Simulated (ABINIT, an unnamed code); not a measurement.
# A GW chain in ABINIT: Mg2Si (Fm-3m)

Aim: the G0W0 gap of Mg2Si (Fm-3m) on PBE, step by step.

Method: PBE and many-body steps on it, plane waves, in ABINIT 10.8.3.

### Step 1. Starting point

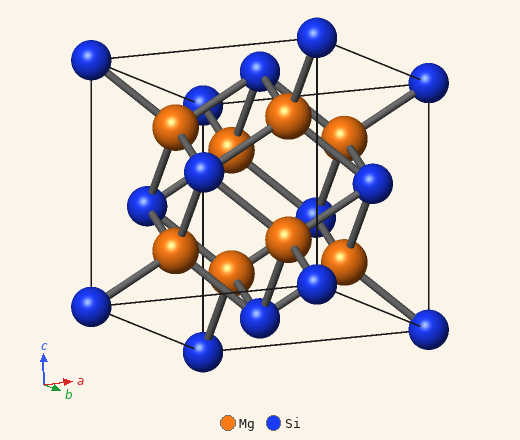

The cell as given, from a free direction (magnesium orange, silicon blue). This picture shows the conventional cell, with its axes. Some periodic images of atoms are drawn too.

As a file:

```cif
data_structure
_symmetry_space_group_name_H-M 'P 1'
_symmetry_Int_Tables_number 1
_cell_length_a 4.4901
_cell_length_b 4.4901
_cell_length_c 4.4901
_cell_angle_alpha 60.000
_cell_angle_beta 60.000
_cell_angle_gamma 60.000
_cell_volume 64.01
loop_
_atom_site_label
_atom_site_type_symbol
_atom_site_fract_x
_atom_site_fract_y
_atom_site_fract_z
_atom_site_occupancy
Mg1 Mg 0.25000 0.25000 0.25000 1
Mg2 Mg 0.75000 0.75000 0.75000 1
Si3 Si 0.00000 0.00000 0.00000 1
```

The cell and positions come from the Crystallography Open Database and are kept as given unless a step says otherwise.

### Step 2. Ground state

This step: ABINIT 10.8.3; DFT, PBE, plane waves, norm-conserving pseudopotentials.

The ground-state density comes first.

Contents of run.abi:

```
acell 3*1.0 Angstrom
rprim 
  -0.000000000000 3.175000000000 3.175000000000
  3.175000000000 -0.000000000000 3.175000000000
  3.175000000000 3.175000000000 -0.000000000000
ntypat 2
znucl 12 14
natom 3
typat 1 1 2
xred 
  0.250000000000 0.250000000000 0.250000000000
  0.750000000000 0.750000000000 0.750000000000
  0.000000000000 0.000000000000 0.000000000000
pp_dirpath "pseudos"
pseudos "Mg.upf, Si.upf"
ecut 38
ngkpt 6 6 6
nshiftk 1
shiftk 0 0 0
kptopt 1
chksymbreak 0
nband 17
occopt 1
tolvrs 1e-10
nstep 60
prtwf 0
optforces 0
optstress 0
indata_prefix "in"
outdata_prefix "out"
tmpdata_prefix "tmp"
```

The run is started by

```bash
$ OMP_NUM_THREADS=1 mpirun -n 4 abinit run.abi > log
```

Numbers of over 12 decimals in the logs are rounded to 6 here.

The log of the run:

```text
.Version 10.8.3 of ABINIT. v10.8.2 released Aug 2026.

 Symmetries : space group Fm -3 m (#225); Bravais cF (face-center cubic)
================================================================================
 Values of the parameters that define the memory need of the present run
     intxc =       0    ionmov =       0      iscf =       7    lmnmax =       6
     lnmax =       6     mgfft =      48  mpssoang =       3    mqgrid =    3001
     natom =       3  nloc_mem =       1    nspden =       1   nspinor =       1
    nsppol =       1      nsym =      48    n1xccc =    2501    ntypat =       2
    occopt =       1   xclevel =       2
-    mband =          17        mffmem =           1         mkmem =           4
       mpw =        4852          nfft =      110592          nkpt =          16
================================================================================
  Rough estimation (10% accuracy) of disk space for files :
================================================================================

--------------------------------------------------------------------------------
------------- Echo of variables that govern the present computation ------------
--------------------------------------------------------------------------------
 -outvars: echo values of preprocessed input variables --------
            acell      1.8897261259E+00  1.8897261259E+00  1.8897261259E+00 Bohr

      chksymbreak           0
             ecut      3.80000000E+01 Hartree
-          fftalg         312

              ixc     -101130
              kpt      0.00000000E+00  0.00000000E+00  0.00000000E+00
                       1.66666667E-01  0.00000000E+00  0.00000000E+00
                       3.33333333E-01  0.00000000E+00  0.00000000E+00
                       5.00000000E-01  0.00000000E+00  0.00000000E+00
                       1.66666667E-01  1.66666667E-01  0.00000000E+00
                       3.33333333E-01  1.66666667E-01  0.00000000E+00
                       5.00000000E-01  1.66666667E-01  0.00000000E+00
                      -3.33333333E-01  1.66666667E-01  0.00000000E+00
                      -1.66666667E-01  1.66666667E-01  0.00000000E+00
   [... 5 further rows ...]
                      -3.33333333E-01  3.33333333E-01  1.66666667E-01
                      -3.33333333E-01  5.00000000E-01  1.66666667E-01
         kptrlatt        6    0    0      0    6    0      0    0    6
          kptrlen      5.09106738E+01
P           mkmem           4
            natom           3
            nband          17
            ngfft          48      48      48
             nkpt          16
            nstep          60
             nsym          48
           ntypat           2
              occ      2.000000  2.000000  2.000000  2.000000  2.000000  2.000000
                       2.000000  2.000000  2.000000  2.000000  2.000000  2.000000
                       0.000000  0.000000  0.000000  0.000000  0.000000
        optforces           0
        optstress           0
            prtwf           0
            rprim     -0.0000000000E+00  3.1750000000E+00  3.1750000000E+00
[...]
spgroup         225

           tolvrs      1.00000000E-10

             xred      2.5000000000E-01  2.5000000000E-01  2.5000000000E-01
[...]
znucl       12.00000   14.00000

================================================================================

 chkinp: Checking input parameters for consistency.

================================================================================
== DATASET  1 ==================================================================
-   mpi_nproc: 4, omp_nthreads: 1 (-1 if OMP is not activated)

--- !DatasetInfo
iteration_state: {dtset: 1, }
dimensions: {natom: 3, nkpt: 16, mband: 17, nsppol: 1, nspinor: 1, nspden: 1, mpw: 4852, }
cutoff_energies: {ecut:  38.0, pawecutdg:  -1.0, }
electrons: {nelect:   2.40000000E+01, charge:   0.00000000E+00, occopt:   1.00000000E+00, tsmear:   1.00000000E-02, }

 Real(R)+Recip(G) space primitive vectors, cartesian coordinates (Bohr,Bohr^-1):
 R(1)=  0.0000000  5.9998804  5.9998804  G(1)= -0.0833350  0.0833350  0.0833350
 R(2)=  5.9998804  0.0000000  5.9998804  G(2)=  0.0833350 -0.0833350  0.0833350
 R(3)=  5.9998804  5.9998804  0.0000000  G(3)=  0.0833350  0.0833350 -0.0833350
 Unit cell volume ucvol=  4.3197418E+02 bohr^3
 Angles (23,13,12)=  6.00000000E+01  6.00000000E+01  6.00000000E+01 degrees

 getcut: wavevector=  0.0000  0.0000  0.0000  ngfft=  48  48  48
         ecut(hartree)=     38.000   => boxcut(ratio)=   2.03858

--- Pseudopotential description ------------------------------------------------
- Mg Generated using ONCVPSP code by D. R. Hamann
- 12.00000  10.00000  171031                  znucl, zion, pspdat
12 -101130 1 -1 1510                          pspcod,pspxc,lmax,lloc,mmax
     nproj     2     2     0
  pspatm : epsatm=    9.22893308
         --- l  ekb(1:nproj) -->
[...]
pspatm: atomic psp has been read  and splines computed

- Si Generated using ONCVPSP code by D. R. Hamann
- 14.00000   4.00000  171031                  znucl, zion, pspdat
12 -101130 2 -1 1510                          pspcod,pspxc,lmax,lloc,mmax
     nproj     2     2     2
  pspatm : epsatm=    9.34321561
         --- l  ekb(1:nproj) -->
[...]
pspatm: atomic psp has been read  and splines computed

   6.67225963E+02                                ecore*ucvol(ha*bohr**3)
--------------------------------------------------------------------------------

_setup2: Arith. and geom. avg. npw (full set) are    4834.755    4834.745

================================================================================

--- !BeginCycle
iteration_state: {dtset: 1, }
solver: {iscf: 7, nstep: 60, nline: 4, wfoptalg: 0, }
tolerances: {tolvrs: 1.00E-10, }

     iter   Etot(hartree)      deltaE(h)  residm     vres2
 ETOT  1  -122.95561708975    -1.230E+02 2.446E-01 2.192E+02
 ETOT  2  -123.03980358774    -8.419E-02 4.649E-03 2.455E+00
 ETOT  3  -123.04006110809    -2.575E-04 9.601E-04 7.374E-02
 ETOT  4  -123.04006924573    -8.138E-06 4.068E-04 6.448E-03
 ETOT  5  -123.04007080526    -1.560E-06 9.430E-05 3.578E-04
 ETOT  6  -123.04007083043    -2.517E-08 1.900E-04 2.464E-05
 ETOT  7  -123.04007083137    -9.430E-10 2.941E-05 7.412E-07
 ETOT  8  -123.04007083139    -2.110E-11 5.923E-05 6.525E-09
 ETOT  9  -123.04007083140    -5.130E-12 8.535E-06 5.730E-11

 At SCF step    9       vres2   =  5.73E-11 < tolvrs=  1.00E-10 =>converged.

--- !ResultsGS
iteration_state: {dtset: 1, }
comment   : Summary of ground state results
lattice_vectors:
- [ -0.0000000,   5.9998804,   5.9998804, ]
- [  5.9998804,  -0.0000000,   5.9998804, ]
- [  5.9998804,   5.9998804,  -0.0000000, ]
lattice_lengths: [   8.48511,    8.48511,    8.48511, ]
lattice_angles: [ 60.000,  60.000,  60.000, ] # degrees, (23, 13, 12)
lattice_volume:   4.3197418E+02
convergence: {deltae: -5.130E-12, res2:  5.730E-11, residm:  8.535E-06, diffor:  0.000E+00, }
etotal    :  -1.23040071E+02
entropy   :   0.00000000E+00
fermie    :   1.51128634E-01
cartesian_stress_tensor: null
pressure_GPa: null
xred      :
- [  2.5000E-01,   2.5000E-01,   2.5000E-01, Mg]
- [  7.5000E-01,   7.5000E-01,   7.5000E-01, Mg]
- [  0.0000E+00,   0.0000E+00,   0.0000E+00, Si]
cartesian_forces: null
force_length_stats: {min: null, max: null, mean: null, }

 Integrated electronic density in atomic spheres:
 ------------------------------------------------
 Atom  Sphere_radius  Integrated_density
[...]
2        2.00000          8.29903553
    3        2.00000          1.73912541
================================================================================

 ----iterations are completed or convergence reached----

 Mean square residual over all n,k,spin=   80.745E-09; max=  85.352E-07
 reduced coordinates (array xred) for    3 atoms
       0.250000000000      0.250000000000      0.250000000000
       0.750000000000      0.750000000000      0.750000000000
       0.000000000000      0.000000000000      0.000000000000
 rms dE/dt=  0.0000E+00; max dE/dt=  0.0000E+00; dE/dt below (all hartree)
    1       0.000000000000      0.000000000000      0.000000000000
    2       0.000000000000      0.000000000000      0.000000000000
    3       0.000000000000      0.000000000000      0.000000000000

 cartesian coordinates (angstrom) at end:
    1      1.587500     1.587500     1.587500
    2      4.762500     4.762500     4.762500
    3      0.000000     0.000000     0.000000
 length scales=  1.889726125908  1.889726125908  1.889726125908 bohr
              =  1.000000000000  1.000000000000  1.000000000000 angstroms
 prteigrs : about to open file out_EIG
 Fermi (or HOMO) energy (hartree) =   0.15113   Average Vxc (hartree)=  -0.32806
 Eigenvalues (hartree) for nkpt=  16  k points:
 kpt#   1, nband= 17, wtk=  0.00463, kpt=  0.0000  0.0000  0.0000 (reduced coord)
  -2.64100   -2.64089   -1.42005   -1.42005   -1.42005   -1.41952   -1.41952   -1.41952
  -0.18403    0.15113    0.15113    0.15113    0.21953    0.24535    0.24535    0.24535
   0.35959
 prteigrs : prtvol=0 or 1, do not print more k-points.

--- !EnergyTerms
iteration_state     : {dtset: 1, }
comment             : Components of total free energy in Hartree
kinetic             :  6.94273588482944E+01
hartree             :  4.62183647429203E+01
xc                  : -1.74090552035716E+01
Ewald energy        : -5.56922155105873E+01
psp_core            :  1.54459686978401E+00
local_psp           : -1.31589280604724E+02
non_local_psp       : -3.55398399735147E+01
total_energy        : -1.23040070831399E+02
total_energy_eV     : -3.34809089112606E+03
band_energy         : -2.74835027617160E+01

== END DATASET(S) ==============================================================
================================================================================

 -outvars: echo values of variables after computation  --------
           etotal     -1.2304007083E+02
            nband          17
             nkpt          16
          spgroup         225
 [... the other variables as echoed above ...]

 Calculation completed.
```

The job ended after 12 s (4 MPI ranks of Arm Neoverse V1, shared host; peak memory 0.35 GiB).

This step gave:

| Item | Value |
| --- | --- |
| total energy | -3348.0909 eV |
| gap | 0.2027 eV |
| k of the valence top | 0, 0, 0 |
| k of the conduction bottom | 0.5, 0.5, 0 |
| least direct gap | 1.861 eV |

The gap is indirect, with the least direct gap 1.66 eV higher.

[end of part 1 of 3]

[Paths, hosts, dates, memory and timing lines, banners, echoed tables and standing remarks are left out of the program output.]

[Logs are printed without paths, hosts, clocks, repeated set-up lines and the standing remarks that a program may print on its own settings, such as how far it seeks lower states.]

[Runs of the session that timed out or met a known fault of the program may be left out.]

[Hosts, paths, dates, database ids (printed as entryN), source tags and the programs' standing remarks are cut or masked in the printed files.]

[G0W0 gaps are taken among the corrected bands and points alone; a level outside them can change the order at an edge.]

[Where the unnamed code stands beside ABINIT at settings called matched, ABINIT's density can come from a denser mesh and the files from another edition; pairs whose starting gaps differed by over 0.03 eV were left out, so agreement reads better than it is.]
